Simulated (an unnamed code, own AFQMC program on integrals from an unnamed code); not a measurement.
# SbH₃+ (doublet): AFQMC on the coupled-cluster ladder at scale of all distances = 1.522, def2-SVP

Aim: compute SbH₃+ (doublet) with auxiliary-field quantum Monte Carlo on the same integrals as coupled cluster, and set the energies side by side.

Program: unnamed code, Gaussian basis, and an in-house AFQMC program on its integrals; all values are calculated. Level of theory: def2-SVP, frozen cores. These are calculated values, not measurements.

To be run: PBE (unrestricted); r2SCAN (unrestricted); PBE0 (unrestricted); B3LYP (unrestricted); wB97M-V (unrestricted); B2PLYP (unrestricted); CCSD(T) on UHF; CCSDT(Q) on UHF; Phaseless AFQMC, CISD trial on UHF; Phaseless AFQMC, single-determinant trial on UHF; Free-projection AFQMC, CID trial on UHF; Free-projection AFQMC, CISD trial on UHF; CCSD(T) on ROHF; CCSDT(Q) on ROHF; Phaseless AFQMC, CISD trial on ROHF; Phaseless AFQMC, single-determinant trial on ROHF; Free-projection AFQMC, CID trial on ROHF; Free-projection AFQMC, CISD trial on ROHF.

6 further runs of the same task are left out: 1 for a known fault of the program, 5 that didn't finish. Runs told in other sessions of the task aren't counted.

## Step 1: The system

The geometry derives from a PBE0/def2-TZVP stationary point (not a proven minimum). All distances are scaled together. No spin-orbit coupling is included. Elements past krypton take def2 core potentials.

4 atoms, charge 1, spin multiplicity 2.

Atoms are counted from 1 here; the program's logs count them from 0.

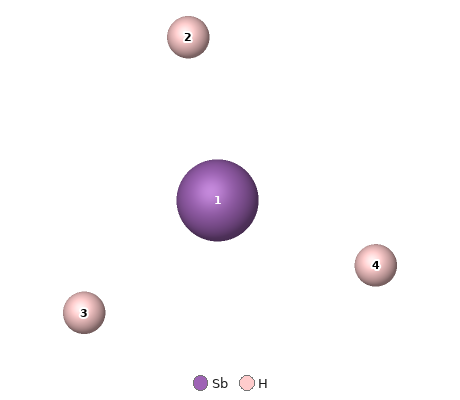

The geometry (antimony purple, hydrogen pink); atoms are numbered from 1 in the order of the file.

## Step 2: PBE (unrestricted)

Input file in.yaml:

```yaml
crystal:
  periodic: [false, false, false]
  atoms:
    - {symbol: Sb, position_ang: [0.000055, -0.000024, -0.019732]}
    - {symbol: H, position_ang: [2.415845, 0.020527, 0.801263]}
    - {symbol: H, position_ang: [-1.228178, 2.085303, 0.788569]}
    - {symbol: H, position_ang: [-1.194320, -2.102918, 0.793780]}
basis:
  gaussian: {orbitals: def2-SVP}
total_charge: 1
magnetization: {spin_polarized: true, initial_magnetization: 1}
hamiltonian: {xc: {name: PBE}}
output: {orbitals: {seedname: orbitals}}
```

The run is started by

```bash
$ dft run in.yaml --threads 1 --pin off --events-out ev --progress --plain --max-ram 1382MiB
```

The program printed:

```text
Functional definition: PBE
  name "PBE"
  cite "Perdew, Burke & Ernzerhof, Phys. Rev. Lett. 77, 3865 (1996) doi:10.1103/PhysRevLett.77.3865"
  parent pbe
  parameter kappa = 0.804
  parameter beta = 0.06672455060314922
  exchange = pbe_x(kappa = kappa, mu = beta*pi^2/3)
  correlation = pbe_c(beta = beta)
490 factors; their error is unknown
mean field evaluation 1: about -6570.7929 eV, gradient 4.7e0 eV
mean field evaluation 2: about -6570.0520 eV, gradient 9.6e0 eV
mean field evaluation 4: about -6571.0102 eV, gradient 4.1e-1 eV
mean field evaluation 8: about -6571.0229 eV, gradient 1.1e-1 eV
mean field evaluation 16: about -6571.0152 eV, gradient 9.5e-5 eV
mean field evaluation 32: about -6570.5508 eV, gradient 1.2e0 eV
mean field evaluation 64: about -6570.2163 eV, gradient 3.0e0 eV
mean field -6571.01518342 eV, -241.4803539966 hartree, gradient 8.2e-6 eV, S^2 0.835741; 9 other end points of the search recorded, 0 dependent functions left out
reference -6571.01521428 eV, -241.4803551306 hartree; 13, 12 occupied and 28, 29 virtual orbitals, 490 factors
Total energy: -6571.01521428 eV, -241.4803551306 hartree
```

Run time: 3.1 s. Hardware: 1 thread of Arm Neoverse V1, shared host.

From the report: ⟨S²⟩ of the determinant 0.836 (pure doublet: 0.75).

## Step 3: r2SCAN (unrestricted)

in.yaml: that of step 2 with these lines changed.

```diff
@@ -11,3 +11,2 @@
 magnetization: {spin_polarized: true, initial_magnetization: 1}
-hamiltonian: {xc: {name: PBE}}
-output: {orbitals: {seedname: orbitals}}
+hamiltonian: {xc: {name: r2SCAN}}
```

Same command.

The program printed (excerpt; [...] marks lines left out):

```text
Functional definition: r2SCAN
  name "r2SCAN"
  cite "Furness, Kaplan, Ning, Perdew & Sun, J. Phys. Chem. Lett. 11, 8208 (2020) doi:10.1021/acs.jpclett.0c02405"
  cite "Furness, Kaplan, Ning, Perdew & Sun, J. Phys. Chem. Lett. 11, 9248 (2020) doi:10.1021/acs.jpclett.0c03077"
  parent r2scan
[...]
490 factors; their error is unknown
[...]
mean field -6573.46469084 eV, -241.5703717340 hartree, gradient 9.6e-6 eV, S^2 1.274355; 10 other end points of the search recorded, 0 dependent functions left out
reference -6573.46470211 eV, -241.5703721481 hartree; 13, 12 occupied and 28, 29 virtual orbitals, 490 factors
Total energy: -6573.46470211 eV, -241.5703721481 hartree
```

Wall time 14 s (1 thread of Arm Neoverse V1, shared host).

From the report: ⟨S²⟩ of the determinant 1.274 (pure doublet: 0.75). The determinant of r2SCAN (⟨S²⟩ 1.27) is far from a pure spin state, so its energy mixes those of several spin states; that is harmless only where they are near-degenerate.

## Step 4: PBE0 (unrestricted)

in.yaml: that of step 3 with these lines changed.

```diff
@@ -11,2 +11,3 @@
 magnetization: {spin_polarized: true, initial_magnetization: 1}
-hamiltonian: {xc: {name: r2SCAN}}
+hamiltonian: {xc: {name: PBE0}}
+output: {orbitals: {seedname: orbitals}}
```

Same command.

The program printed (excerpt; [...] marks lines left out):

```text
Functional definition: PBE0
  name "PBE0"
  cite "Adamo & Barone, J. Chem. Phys. 110, 6158 (1999) doi:10.1063/1.478522"
  cite "Perdew, Burke & Ernzerhof, Phys. Rev. Lett. 77, 3865 (1996) doi:10.1103/PhysRevLett.77.3865"
  parent pbe
[...]
487 factors; integrals over basis functions are off by at most 5.3e-4 eV
[...]
mean field -6570.83381375 eV, -241.4736887842 hartree, gradient 3.1e-5 eV, S^2 1.210974; 6 other end points of the search recorded, 0 dependent functions left out
reference -6570.83383812 eV, -241.4736896797 hartree; 13, 12 occupied and 28, 29 virtual orbitals, 487 factors
Total energy: -6570.83383812 eV, -241.4736896797 hartree
```

Run time: 2.4 s. Hardware: 1 thread of Arm Neoverse V1, shared host.

From the report: ⟨S²⟩ of the determinant 1.211 (pure doublet: 0.75).

## Step 5: B3LYP (unrestricted)

in.yaml: that of step 4 with these lines changed.

```diff
@@ -11,3 +11,2 @@
 magnetization: {spin_polarized: true, initial_magnetization: 1}
-hamiltonian: {xc: {name: PBE0}}
-output: {orbitals: {seedname: orbitals}}
+hamiltonian: {xc: {name: B3LYP}}
```

The command is unchanged.

The program printed (excerpt; [...] marks lines left out):

```text
Functional definition: B3LYP
  name "B3LYP"
  cite "Stephens, Devlin, Chabalowski & Frisch, J. Phys. Chem. 98, 11623 (1994) doi:10.1021/j100096a001"
  cite "Becke, Phys. Rev. A 38, 3098 (1988) doi:10.1103/PhysRevA.38.3098"
  cite "Lee, Yang & Parr, Phys. Rev. B 37, 785 (1988) doi:10.1103/PhysRevB.37.785"
  cite "Vosko, Wilk & Nusair, Can. J. Phys. 58, 1200 (1980) doi:10.1139/p80-159"
[...]
487 factors; integrals over basis functions are off by at most 5.3e-4 eV
[...]
mean field -6573.42066569 eV, -241.5687538395 hartree, gradient 8.3e-6 eV, S^2 1.045484; 6 other end points of the search recorded, 0 dependent functions left out
reference -6573.42088594 eV, -241.5687619338 hartree; 13, 12 occupied and 28, 29 virtual orbitals, 487 factors
Total energy: -6573.42088594 eV, -241.5687619338 hartree
```

It took 2.5 s on 1 thread of Arm Neoverse V1, shared host.

From the report: ⟨S²⟩ of the determinant 1.045 (pure doublet: 0.75).

## Step 6: wB97M-V (unrestricted)

in.yaml: that of step 5 with these lines changed.

```diff
@@ -11,2 +11,3 @@
 magnetization: {spin_polarized: true, initial_magnetization: 1}
-hamiltonian: {xc: {name: B3LYP}}
+hamiltonian: {xc: {name: wB97M-V}}
+output: {orbitals: {seedname: orbitals}}
```

Launched as before.

The program printed (excerpt; [...] marks lines left out):

```text
Functional definition: wB97M-V
  name "wB97M-V"
  cite "Mardirossian & Head-Gordon, J. Chem. Phys. 144, 214110 (2016) doi:10.1063/1.4952647"
  cite "Becke, J. Chem. Phys. 107, 8554 (1997) doi:10.1063/1.475007"
  cite "Vydrov & Van Voorhis, J. Chem. Phys. 133, 244103 (2010) doi:10.1063/1.3521275"
  # Of w^i u^j: cxij and so on, Table III.
[...]
  gx(w, u) = 1 - cx + cx01*u + cx10*w
  gss(w, u) = css00 + css04*u^4 + css10*w + css20*w^2 + css43*w^4*u^3
  gos(w, u) = cos00 + cos10*w + (cos20 + cos21*u)*w^2 + (cos60 + cos61*u)*w^6
[...]
      + integral(e_c_pw_mod_opposite_spin*gos(b97_w_opposite, b97_u_opposite)) + vv10(b, c)
487 factors; integrals over basis functions are off by at most 5.3e-4 eV
136 factors; integrals over basis functions are off by at most 1.1e-5 eV
[...]
mean field -6568.99086678 eV, -241.4059617321 hartree, gradient 2.1e-5 eV, S^2 1.284865; 8 other end points of the search recorded, 0 dependent functions left out
reference -6568.99090275 eV, -241.4059630543 hartree; 13, 12 occupied and 28, 29 virtual orbitals, 487 factors
Total energy: -6568.99090275 eV, -241.4059630543 hartree
```

It took 23 s on 1 thread of Arm Neoverse V1, shared host.

From the report: ⟨S²⟩ of the determinant 1.285 (pure doublet: 0.75). The determinant of wB97M-V (⟨S²⟩ 1.28) is far from a pure spin state, so its energy mixes those of several spin states; that is harmless only where they are near-degenerate.

## Step 7: B2PLYP (unrestricted)

in.yaml: that of step 6 with these lines changed.

```diff
@@ -11,3 +11,3 @@
 magnetization: {spin_polarized: true, initial_magnetization: 1}
-hamiltonian: {xc: {name: wB97M-V}}
-output: {orbitals: {seedname: orbitals}}
+hamiltonian: {xc: {name: B2PLYP}}
+correlation: {electrons: outside_noble_gas}
```

Launched as before.

The program printed (excerpt; [...] marks lines left out):

```text
Functional definition: B2PLYP
  name "B2PLYP"
  cite "Grimme, J. Chem. Phys. 124, 034108 (2006) doi:10.1063/1.2148954"
  cite "Becke, Phys. Rev. A 38, 3098 (1988) doi:10.1103/PhysRevA.38.3098"
  cite "Lee, Yang & Parr, Phys. Rev. B 37, 785 (1988) doi:10.1103/PhysRevB.37.785"
[...]
487 factors; integrals over basis functions are off by at most 5.3e-4 eV
[...]
mean field -6562.10435804 eV, -241.1528872038 hartree, gradient 2.5e-6 eV, S^2 1.584170; 12 other end points of the search recorded, 0 dependent functions left out
9 core orbitals not correlated: weight in the atoms' cores, before any rotation towards them, 1.000 or more for the frozen orbitals, at most 0.000 for the correlated occupied ones
reference -6562.10450261 eV, -241.1528925167 hartree; 4, 3 occupied and 28, 29 virtual orbitals, 487 factors
second order -2.32979978 eV of doubles, -0.00000000 eV of singles
Total energy: -6562.73354855 eV, -241.1760095287 hartree
```

It took 8 s on 1 thread of Arm Neoverse V1, shared host.

From the report: ⟨S²⟩ of the determinant 1.584 (pure doublet: 0.75). The determinant of B2PLYP (⟨S²⟩ 1.58) is far from a pure spin state, so its energy mixes those of several spin states; that is harmless only where they are near-degenerate.

## Step 8: CCSD(T) on UHF

in.yaml: that of step 7 with these lines changed.

```diff
@@ -11,3 +11,2 @@
 magnetization: {spin_polarized: true, initial_magnetization: 1}
-hamiltonian: {xc: {name: B2PLYP}}
-correlation: {electrons: outside_noble_gas}
+correlation: {method: ccsd_t, electrons: outside_noble_gas, hamiltonian_folder: ham}
```

The command is unchanged.

The program printed (excerpt; [...] marks lines left out):

```text
Functional definition: HF
  name "HF"
  cite "Fock, Z. Phys. 61, 126 (1930) doi:10.1007/BF01340294"
  parent pbe
[...]
487 factors; integrals over basis functions are off by at most 5.3e-4 eV
[...]
mean field -6543.82263194 eV, -240.4810461614 hartree, gradient 3.0e-6 eV, S^2 2.285745; 21 other end points of the search recorded, 0 dependent functions left out
determinant -6543.82263194 eV, -240.4810461614 hartree, with singles and doubles -6546.07088384 eV, -240.5636678950 hartree
determinant -6543.81870212 eV, -240.4809017433 hartree, with singles and doubles -6546.32498363 eV, -240.5730058900 hartree
determinant -6543.56654719 eV, -240.4716352205 hartree, with singles and doubles -6546.18454212 eV, -240.5678447597 hartree
determinant -6543.54844664 eV, -240.4709700374 hartree, with singles and doubles -6545.62827137 eV, -240.5474021867 hartree
[...]
determinant -6543.56654719 eV, -240.4716352205 hartree, with singles and doubles -6546.42455296 eV, -240.5766649953 hartree
determinant -6542.98111501 eV, -240.4501209848 hartree, with singles and doubles -6546.31850689 eV, -240.5727678743 hartree
9 core orbitals not correlated: weight in the atoms' cores, before any rotation towards them, 1.000 or more for the frozen orbitals, at most 0.000 for the correlated occupied ones
reference -6543.81870212 eV, -240.4809017433 hartree; 4, 3 occupied and 28, 29 virtual orbitals, 487 factors
second order -1.31900627 eV of doubles, -0.00000000 eV of singles
cycle   1  -2.60532988 eV  change   -6.1e-6 eV  update   5.1e-6
[...]
cycle   5  -2.60538994 eV  change   -3.0e-6 eV  update   9.5e-7
perturbative correction -0.16497093 eV, -0.0060625700 hartree
WARN: the results are in doubt because among natural orbitals full CI differs from the method by -0.145 eV
Total energy: -6546.58906299 eV, -240.5827106276 hartree
In doubt: among natural orbitals full CI differs from the method by -0.145 eV
```

Run time: 8.5 s. Hardware: 1 thread of Arm Neoverse V1, shared host.

From the report: ⟨S²⟩ of the determinant 2.096 (pure doublet: 0.75); correlation -2.7704 eV; T1 0.122; largest double amplitude 0.17. The determinant of CCSD(T) (⟨S²⟩ 2.10) is far from a pure spin state, so its energy mixes those of several spin states; high orders of coupled cluster remove much of that, low ones don't. Mind the lines of doubt at the end of the log.

This run also writes the integrals to the folder ham.

## Step 9: CCSDT(Q) on UHF

in.yaml: that of step 8 with these lines changed.

```diff
@@ -11,2 +11,2 @@
 magnetization: {spin_polarized: true, initial_magnetization: 1}
-correlation: {method: ccsd_t, electrons: outside_noble_gas, hamiltonian_folder: ham}
+correlation: {method: ccsdt_q, electrons: outside_noble_gas}
```

The command is unchanged.

The program printed (excerpt; [...] marks lines left out):

```text
Functional definition: HF
  name "HF"
  cite "Fock, Z. Phys. 61, 126 (1930) doi:10.1007/BF01340294"
  parent pbe
[...]
843 factors; integrals over basis functions are off by at most 1.8e-7 eV
[...]
mean field -6543.82266112 eV, -240.4810472337 hartree, gradient 2.0e-6 eV, S^2 2.285748; 21 other end points of the search recorded, 0 dependent functions left out
determinant -6543.82266112 eV, -240.4810472337 hartree, with singles and doubles -6546.07090063 eV, -240.5636685120 hartree
determinant -6543.81871521 eV, -240.4809022243 hartree, with singles and doubles -6546.32499857 eV, -240.5730064389 hartree
determinant -6543.56658218 eV, -240.4716365064 hartree, with singles and doubles -6546.18455640 eV, -240.5678452843 hartree
determinant -6543.54846297 eV, -240.4709706377 hartree, with singles and doubles -6545.62828795 eV, -240.5474027960 hartree
[...]
determinant -6543.81871521 eV, -240.4809022243 hartree, with singles and doubles -6546.42404259 eV, -240.5766462398 hartree
determinant -6543.56658218 eV, -240.4716365064 hartree, with singles and doubles -6546.42456484 eV, -240.5766654320 hartree
determinant -6542.98113949 eV, -240.4501218843 hartree, with singles and doubles -6546.31849305 eV, -240.5727673655 hartree
[...]
9 core orbitals not correlated: weight in the atoms' cores, before any rotation towards them, 1.000 or more for the frozen orbitals, at most 0.000 for the correlated occupied ones
reference -6543.81871521 eV, -240.4809022243 hartree; 4, 3 occupied and 28, 29 virtual orbitals, 843 factors
second order -1.31900983 eV of doubles, -0.00000000 eV of singles
cycle   1  -1.67141292 eV  change   -3.5e-1 eV  update   7.6e-2
[...]
cycle  33  -2.92844731 eV  change    1.3e-7 eV  update   1.1e-7
perturbative correction -0.02605348 eV, -0.0009574478 hartree
Total energy: -6546.77321600 eV, -240.5894781256 hartree
```

It took 23 s on 1 thread of Arm Neoverse V1, shared host.

From the report: ⟨S²⟩ of the determinant 2.096 (pure doublet: 0.75); correlation -2.9545 eV; T1 0.155; largest double amplitude 0.21. The determinant of CCSDT(Q) (⟨S²⟩ 2.10) is far from a pure spin state, so its energy mixes those of several spin states; high orders of coupled cluster remove much of that, low ones don't.

## Step 10: Phaseless AFQMC, CISD trial on UHF

It reads the integrals that the CCSD(T) run on this determinant wrote.

The run is started by

```bash
$ afqmc ham --method phaseless --trial cisd --walkers 60 --populations 1 --least-time 40 --time-step 0.005 --steps-per-block 50 --equilibration-blocks 40 --max-blocks 300 --target-error 0.00064 --factor-cut 1e-05 --start spin_pure --seed 3001 --release-times 0.24,0.51,0.99,1.62,2.4 --release-step 0.03 --release-every 4 --taylor-order 6
```

The program printed:

```text
orbitals 32  electrons 4 3  factors 213 of 487
reference energy -240.48090174 Eh
CCSD correlation -0.09574666 Eh in 19 cycles, weight of the determinant in the CISD state 0.6102
energy of the start -240.544288 Eh
 block  time / (1/Eh)  mean weight  energy / Eh
     1     0.250  1.0008  -240.552678
     2     0.500  1.0000  -240.557910
     3     0.750  0.9992  -240.563367
     4     1.000  0.9999  -240.569519
     5     1.250  0.9996  -240.574853
     6     1.500  0.9997  -240.576968
     7     1.750  1.0000  -240.576661
     8     2.000  0.9998  -240.580644
     9     2.250  1.0002  -240.577290
    10     2.500  1.0015  -240.577588
    17     4.250  1.0005  -240.578513
    25     6.250  0.9977  -240.583027
    33     8.250  0.9998  -240.570553
    41    10.250  1.0006  -240.581885
    49    12.250  0.9996  -240.584003
    57    14.250  1.0001  -240.578464
    65    16.250  0.9997  -240.591144
    73    18.250  0.9997  -240.585715
    81    20.250  1.0005  -240.593387
    89    22.250  1.0001  -240.577767
    97    24.250  0.9987  -240.576726
   105    26.250  0.9994  -240.594331
   113    28.250  0.9961  -240.590521
   121    30.250  1.0001  -240.593958
   129    32.250  1.0000  -240.583039
   137    34.250  1.0000  -240.590684
   145    36.250  0.9996  -240.585931
   153    38.250  0.9998  -240.594981
   161    40.250  1.0072  -240.581765
   169    42.250  1.0006  -240.592332
   177    44.250  0.9984  -240.585864
   185    46.250  0.9988  -240.585168
   193    48.250  0.9996  -240.591319
   201    50.250  1.0015  -240.591307
   209    52.250  1.0008  -240.582904
   217    54.250  0.9992  -240.578313
   225    56.250  0.9998  -240.586811
   233    58.250  0.9986  -240.593863
   241    60.250  0.9996  -240.586311
   249    62.250  0.9996  -240.579368
   257    64.250  1.0003  -240.581820
   265    66.250  1.0003  -240.578909
   273    68.250  0.9996  -240.575219
   281    70.250  1.0006  -240.594270
   289    72.250  1.0002  -240.591945
   297    74.250  0.9996  -240.587468
   305    76.250  1.0003  -240.592594
   313    78.250  0.9980  -240.588073
   321    80.250  1.0004  -240.589788
   329    82.250  0.9984  -240.587511
   337    84.250  1.0003  -240.582980
blocks merged  error / Eh  count
     1  0.000335  300
     2  0.000443  150
     4  0.000562  75
     8  0.000733  37
    16  0.000912  18
    32  0.001074  9
released: time / (1/Eh)  energy / Eh  error  mean overlap
  0.24  -240.587083  0.000697  0.9976
  0.51  -240.587047  0.000767  1.0104
  0.99  -240.589501  0.000777  0.9943
  1.62  -240.588002  0.000673  1.0236
  2.40  -240.589481  0.001245  1.0249
energy -240.586673 +/- 0.000912 Eh
```

Energy -6546.6969 ± 0.0248 eV. Caveats: constraint bias not in the error; large difference.

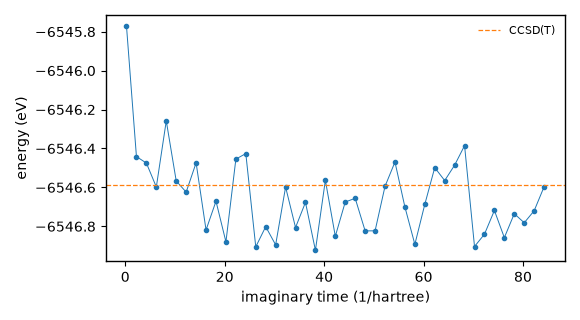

Block energies along the walk.

## Step 11: Phaseless AFQMC, single-determinant trial on UHF

It reads the integrals that the CCSD(T) run on this determinant wrote.

The run is started by

```bash
$ afqmc ham --method phaseless --trial hf --walkers 120 --populations 1 --least-time 40 --time-step 0.005 --steps-per-block 20 --equilibration-blocks 160 --max-blocks 600 --target-error 0.0019200000000000003 --factor-cut 1e-05 --start spin_pure --seed 8472 --taylor-order 6
```

The program printed:

```text
orbitals 32  electrons 4 3  factors 213 of 487
reference energy -240.48090174 Eh
CCSD correlation -0.09574666 Eh in 19 cycles, weight of the determinant in the CISD state 0.6102
energy of the start -240.500191 Eh
 block  time / (1/Eh)  mean weight  energy / Eh
     1     0.100  0.9997  -240.510265
     2     0.200  1.0005  -240.518494
     3     0.300  0.9998  -240.525664
     4     0.400  1.0002  -240.531514
     5     0.500  0.9994  -240.535939
     6     0.600  1.0000  -240.540355
     7     0.700  0.9998  -240.545004
     8     0.800  1.0004  -240.550794
     9     0.900  1.0006  -240.551783
    10     1.000  0.9993  -240.553951
    15     1.500  0.9996  -240.565498
    29     2.900  1.0004  -240.573240
    43     4.300  1.0006  -240.578011
    57     5.700  0.9996  -240.593090
    71     7.100  1.0007  -240.579429
    85     8.500  1.0007  -240.580747
    99     9.900  1.0000  -240.576285
   113    11.300  0.9995  -240.589401
   127    12.700  0.9994  -240.571272
   141    14.100  1.0009  -240.585266
   155    15.500  1.0000  -240.583221
   169    16.900  0.9985  -240.586857
   183    18.300  0.9998  -240.586709
   197    19.700  1.0003  -240.586353
   211    21.100  0.9995  -240.585492
   225    22.500  1.0008  -240.586819
   239    23.900  0.9995  -240.582240
   253    25.300  1.0009  -240.587299
   267    26.700  1.0015  -240.581876
   281    28.100  0.9998  -240.587982
   295    29.500  0.9996  -240.578271
   309    30.900  1.0001  -240.584266
   323    32.300  1.0009  -240.577397
   337    33.700  1.0011  -240.581599
   351    35.100  0.9999  -240.589775
   365    36.500  1.0015  -240.579669
   379    37.900  1.0004  -240.573435
   393    39.300  0.9984  -240.584586
   407    40.700  0.9992  -240.598236
   421    42.100  1.0016  -240.580750
   435    43.500  1.0010  -240.588830
   449    44.900  0.9996  -240.600147
   463    46.300  1.0000  -240.585953
   477    47.700  0.9993  -240.594811
   491    49.100  1.0000  -240.588108
   505    50.500  0.9999  -240.585234
   519    51.900  0.9996  -240.595533
   533    53.300  1.0001  -240.604020
   547    54.700  0.9994  -240.605593
blocks merged  error / Eh  count
     1  0.000379  400
     2  0.000521  200
     4  0.000714  100
     8  0.000965  50
    16  0.001327  25
    32  0.001870  12
energy -240.587109 +/- 0.001327 Eh
```

Energy -6546.7088 ± 0.0361 eV. The run doesn't count as converged. Caveats: constraint bias not in the error; error not settled; halves of the run differ; large difference. The error still grows with block length (0.0263 to 0.0509 eV), so the bar may be too small.

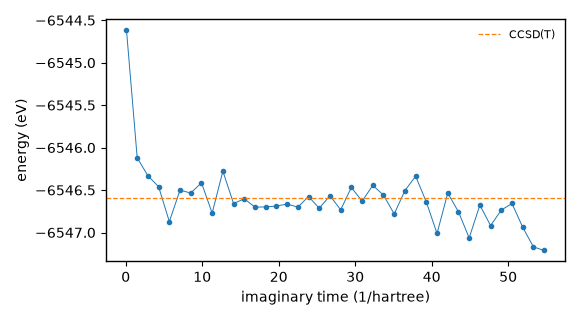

Block energies along the walk.

(Continued in part 2 of 2.)
